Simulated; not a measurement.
# The substitutional impurity Sr_Al in Al2O3 (R-3c) at charge +1, part 2 of 2

Aim: the structure, spin and electronic states of Sr_Al in Al2O3 (R-3c) with charge +1. The model is a cell of 80 host atoms with 1 Al taken out and 1 Sr put in.

Plane-wave PAW DFT, PBEsol; relaxation and single points of a defect supercell at fixed charge in a uniform background.

So far: The structure; Relaxing the atoms, PBEsol.

### 2. Relaxing the atoms, PBEsol (continued)

Level of this step: plane-wave PAW DFT, PBEsol; relaxation of all atoms of a defect supercell at fixed charge in a uniform background; PAW set soft_1.

The steps of the relaxation:

```tsv
step	energy less that of the first step (eV)	largest force component (eV/Å)
1	0.0000	6.9285
2	-5.9334	2.8364
3	-7.8091	2.9770
4	-8.4920	0.8090
5	-8.5802	0.2864
6	-8.5983	0.0409
7	-8.5989	0.0103
```

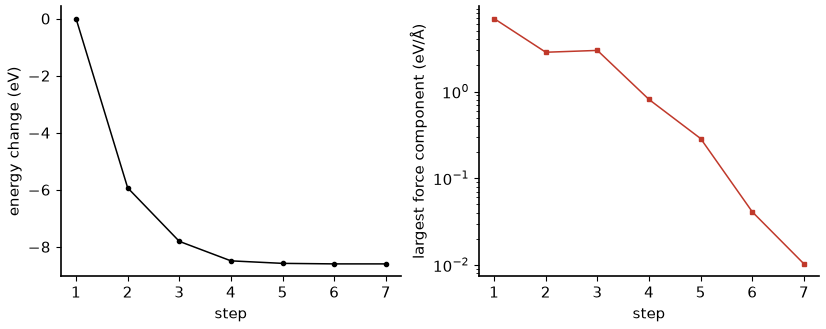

Energy and largest force along the relaxation.

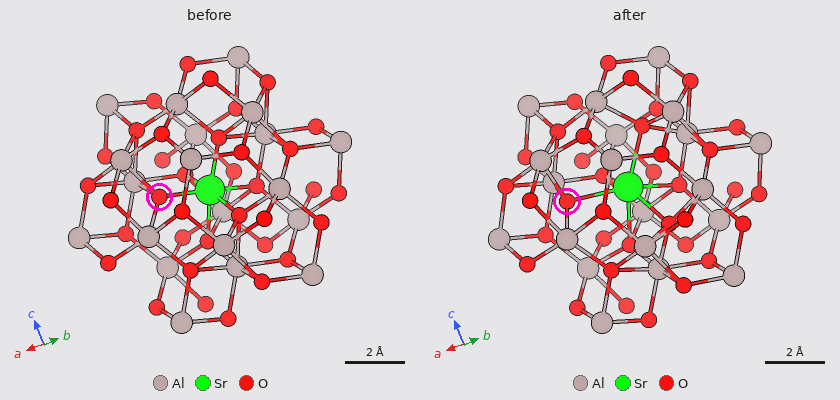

Before and after: the atoms that start within 5 Å of the centre. O49, which moves most, is ringed if it is among them.

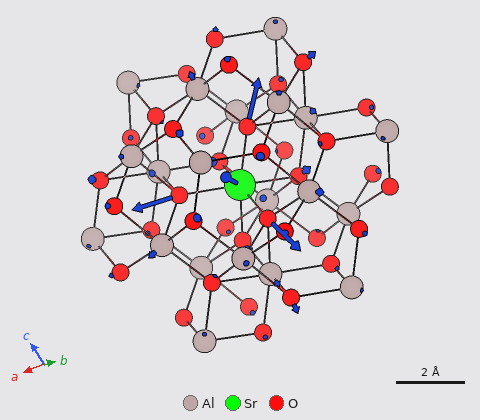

Displacements in the relaxation from the typed sites near the centre, exaggerated, the mean shift taken out; the longest in the cell stands for 0.46 Å.

The atoms that moved most (Å, from the sites as typed, ahead of the random displacement, the mean shift of all atoms taken out):

```tsv
atom	dx	dy	dz	length
O49	0.454	-0.014	0.027	0.455
O26	-0.216	0.399	0.026	0.455
O20	-0.237	-0.384	0.027	0.453
Sr2	0.001	0.002	0.452	0.452
O47	-0.009	0.097	-0.081	0.127
O25	-0.079	-0.056	-0.080	0.126
O18	0.088	-0.041	-0.080	0.126
O80	0.089	-0.051	-0.050	0.114
```

The largest force component ends at 0.0103 eV/Å, within the tolerance of 0.02 eV/Å. The energy fell by 8.60 eV, counted from the randomly displaced start.

Neighbours of Sr2 at the end:

```tsv
atom	distance (Å)
O26	2.154
O49	2.154
O20	2.155
O47	2.415
O18	2.415
O25	2.416
O65	2.941
O57	2.943
O38	2.943
Al63	2.983
Al53	2.984
Al33	2.985
```

### 3. Single point

The relaxed structure is kept and the sampling changed to a 2×2×2 shifted mesh. This run also reports how far each state near the gap is spread.

The sampling is now a 2×2×2 shifted mesh.

qp1.point/input.yaml

```yaml
crystal:
  checkpoint: "../qp1.relax.run"
  host: checkpoint
total_charge: 1
basis:
  ecutwfc: 420
  xc_grid: 2
hamiltonian:
  xc: pbesol
  pseudopotentials: { kind: paw, paw: { folder: soft_1 }, xc_functional: pbe }
kpoints:
  mp_grid: { grid: [2, 2, 2], shift: [0.5, 0.5, 0.5] }
scf:
  occupations: { method: fermi_dirac, width: 0.01 }
  max_iter: 100
output:
  forces: true
  eigenvalues: true
  charged_corrections:
    epsilon: [3.29, 3.29, 3.26]
    static_epsilon: [9.66, 9.66, 11.75]
    defect_position: [0.426023, 0.426023, 0.426023]
  eigenstates: { localisation: true }
  populations: true
  band_densities: [{ bands: [v1, v1] }, { bands: [c1, c1] }]
  write_density: true
  write_potential: true
  volumetric_format: npy
checkpoint:
  read: "../qp1.relax.run"
  write: "../qp1.point.run"
  compress: false
  write_wavefunctions: false
  write_every: 100000
```

On the command line:

```bash
> dft run input.yaml --threads 4 --pin off --max-ram 7536MiB --backend cpu --events-out ev --progress --plain --runs-dir out
```

Numbers of over 12 decimals in the logs are rounded to 6 here.

Log:

```text
[...]
crystal.checkpoint: the structure is that of <dir>, a `relax` run, at its step 7: its result, under pbesol at a charge of 1 e; 80 atoms read, 0 with a starting moment; crystal.structure_sha256 for this input is
[...]
Crystal: 80 atoms, lattice volume = 684.717 Å³
Basis set: ecut = 420 eV, 13355 PW (Γ), exchange–correlation on 144×144×144 points (8 copies of the dense FFT grid, shifted against one another)
Bands: 275, of which v1, the nominal top of the filled ones, is band 195 counted from 1 (194 counted from 0)
Symmetry: 1 space group operations
[...]
k-points: 4 of 8 (time reversal used)
[...]
Stability of the state it starts from, as read at its close in the unpolarized treatment: not read negative (Ritz values of 1 − χ₀K, real part plus size of imaginary part, from 1.2 to 1.2, by its mixing steps under no symmetry)
[...]
iter 1 solved again at ethr=8.87e-6 eV; its pass at ethr=3.10e-3 eV (dr2=3.46e-2 eV) is discarded
[...]
SCF iter   7: F=-46800.599599 eV  HF=-46800.599599 eV  |F-HF|=4.45e-8  |Δ(HF+E_count)|=   3.45e-8  Δρ=2.16e-6  dr2=5.06e-8  ethr=2.56e-11  ⟨swp⟩=14.5  Hψ=7963  notcnv=0
SCF 1 converged in 7 iterations: F = -46800.599599 eV  dr2 = 5.06e-8
[...]
SCF converged after 7 iterations
Free energy (F): -46800.599599 eV
[...]
Internal energy: -46800.589851 eV  (E = F + TS)
E sigma→0 (E₀):  -46800.594725 eV
Entropy (-TS):   -0.009749 eV (-0.122 meV/atom)
Fermi energy:    7.978502 eV
[...]
--- Forces (eV/Å), atoms counted from 1 ---
  atom   1  Al    -0.00003306    -0.00087889     0.05115397
  atom   2  Sr    -0.00118620    -0.00526319     0.04105388
  [... 15 atoms left out ...]
  atom  18  O     -0.01417119    -0.01228077    -0.00116561
  [... 1 atom left out ...]
  atom  20  O     -0.04558898     0.04111962    -0.04368080
  [... 4 atoms left out ...]
  atom  25  O     -0.00017935     0.02132486    -0.00092434
  atom  26  O      0.06479171     0.02349828    -0.03921103
  [... 20 atoms left out ...]
  atom  47  O      0.01885836    -0.00946898    -0.00016071
  [... 1 atom left out ...]
  atom  49  O     -0.01774539    -0.05840427    -0.03918840
  [... 3 atoms left out ...]
  atom  53  Al    -0.03067697     0.00125177    -0.01720363
  [... 9 atoms left out ...]
  atom  63  Al     0.01439003    -0.02944744    -0.01019138
  [... 17 atoms left out ...]
  max |Σ_I F_I| component: 1.48e-4 eV/Å
[...]
F Makov-Payne    = n/a  (the rows are of the electrons' constant alone; dft place-levels tells what screens the charge)
[...]
--- Band table (eV) ---
[...]
[... further k-points left out ...]
--- Löwdin populations: 80 sites ---
  site symbol       q [e]
     0     Al      1.7825
     1     Sr      7.9990
  [... 15 atoms left out ...]
    17      O      6.7914
  [... 1 atom left out ...]
    19      O      6.7656
  [... 4 atoms left out ...]
    24      O      6.7914
    25      O      6.7643
  [... 20 atoms left out ...]
    46      O      6.7918
  [... 1 atom left out ...]
    48      O      6.7640
  [... 3 atoms left out ...]
    52     Al      1.7741
  [... 9 atoms left out ...]
    62     Al      1.7741
  [... 17 atoms left out ...]
  spilling = 0.008199 (of n_electrons = 390.000000)
--- Band densities, each state counted as filled ---
  window                                       electrons  max residual (eV)  cut levels
  bands: [v1, v1]                               2.000000             4.6e-7           0
  bands: [c1, c1]                               2.000000             5.1e-6           0
```

Elapsed: 73 s, on 4 threads of Arm Neoverse V1, shared host; peak memory 3.6 GiB; 4.3 min of CPU time.

Under PBEsol at a 2×2×2 shifted mesh the largest force component on this structure is 0.09 eV/Å.

From eigenstates.tsv, first k-point; energies on the run's zero. The participation number counts the atoms that a state is spread over, of 80; bands count from 0.

```tsv
spin	band	energy (eV)	occupation	participation	largest share on	share
both	188	7.486	2.00	32.8	O27	0.05
both	189	7.528	2.00	36.1	O35	0.06
both	190	7.559	2.00	39.9	O40	0.05
both	191	7.676	2.00	30.3	O18	0.07
both	192	7.698	2.00	41.1	O9	0.05
both	193	7.749	2.00	12.1	O25	0.15
both	194	8.027	0.01	15.6	O20	0.11
both	195	8.063	0.00	15.4	O49	0.11
both	196	14.187	0.00	77.6	O65	0.02
both	197	15.644	0.00	77.4	O50	0.02
both	198	16.271	0.00	9.7	Sr2	0.29
```

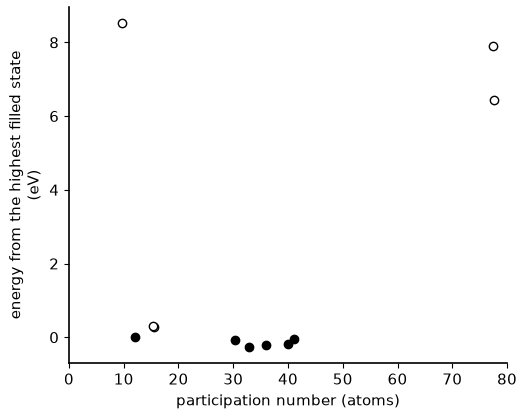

States next to the filling edge at the first k-point: energy against spread. Filled marks are occupied, open marks empty.

Valence electrons by atom (Löwdin), nearest atoms first, with the excess over far atoms of the same element, which can also hold differences between inequivalent host sites (the log counts sites from 0):

```tsv
atom	distance from the centre (Å)	electrons	excess
Sr2	0.45	7.999	-
O47	2.09	6.792	0.025
O25	2.09	6.791	0.025
O18	2.09	6.791	0.025
O26	2.28	6.764	-0.002
O49	2.29	6.764	-0.002
O20	2.29	6.766	-0.001
Al1	2.58	1.783	0.048
```

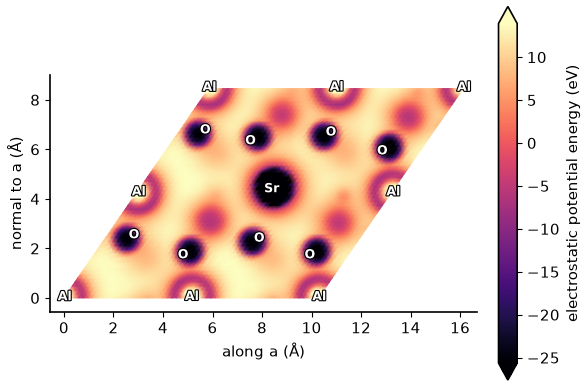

Electrostatic potential energy in the ac plane at fractional y = 0.426, through the centre, with atoms of Sr and O and Al within 0.45 Å of it. With pseudopotentials it is smooth inside the atoms' cores, unlike the true potential.

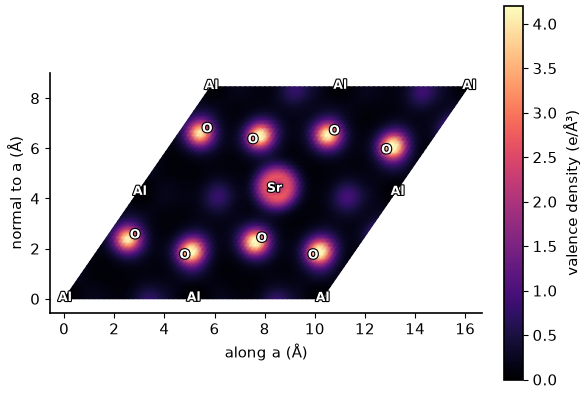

Valence density in the ac plane at fractional y = 0.426, through the centre, with atoms of Sr and O and Al within 0.45 Å of it. It is the smooth field of the valence electrons, not physical close to the nuclei.

From the caveats of place-levels on the PBEsol run of this state at a 2×2×2 shifted mesh, each cut to its opening words:

- charge +1: it parts from the run at its places by a charge that spreads by about 2.3 Å along one vector (1.4 Å or more is wide), by its potential at epsilon [3.29, 3.29, [...]
- charge +1: its alignment with the host at atomic sites is doubtful: the mean over the far sites moves by -0.0870 eV from their farther parts to their nearer, more than [...]
- charge +1: its displacements don't fall off away from the defect: farther atoms stand 0.023 Å off the host's places

### 4. Results

```yaml
charge: +1
total_moment: none, the run has no spin polarisation
energy_over_the_lowest_state_of_this_charge_uncorrected: 0.10 eV
energy_gained_in_the_first_finished_relaxation_of_this_state_as_set_up: 8.60 eV, from the randomly displaced start
largest_displacement_from_the_ideal_sites: 0.46 Å
neighbours_of_sr2: O 2.15, O 2.15, O 2.15, O 2.41, O 2.42, O 2.42 Å
correction_by_place_levels_image_charge_and_alignment_pbesol: 0.40 eV
move_of_sr2_off_its_site: 0.45 Å
states_at_the_filling_edge: filled in part
```

At charge +1 the cell relaxes by 8.60 eV from its start (a figure that depends in part on that start) in its first finished relaxation; after the last one (PBEsol) atoms stand up to 0.46 Å from the ideal sites. place-levels (PBEsol) holds charge +1 at 2 μB (lowest) and 0 μB (0.10 eV over the lowest), and puts (+1/0) at 0.27 eV above the valence top, with a gap of 6.04 eV. Another run of this charge, with another spin or start, lies 0.10 eV lower under PBEsol at a 2×2×2 shifted mesh, a margin that sampling or further relaxation can turn. The energy fell by 8.599 eV from the randomly displaced start; against the sites as typed, O49 ends farthest off, by 0.46 Å, once the mean shift is taken out. Under PBEsol at a 2×2×2 shifted mesh, some levels at the filling edge are filled in part, under a smearing of 0.01 eV. Keep in mind: PBEsol makes the gap too small and tends to spread out bound carriers.

[Logs are printed without paths, hosts, clocks, repeated set-up lines and the standing remarks that a program may print on its own settings, such as how far it seeks lower states.]

[Hosts, paths, dates, database ids (printed as entryN), source tags and the programs' standing remarks are cut or masked in the printed files.]

[A defect's name tells the site on which it was built; relaxed atoms can leave that site.]

[For some hosts the program warned that the k-mesh of the response run may be too coarse for force constants and the static dielectric constant; such warnings are not shown here.]
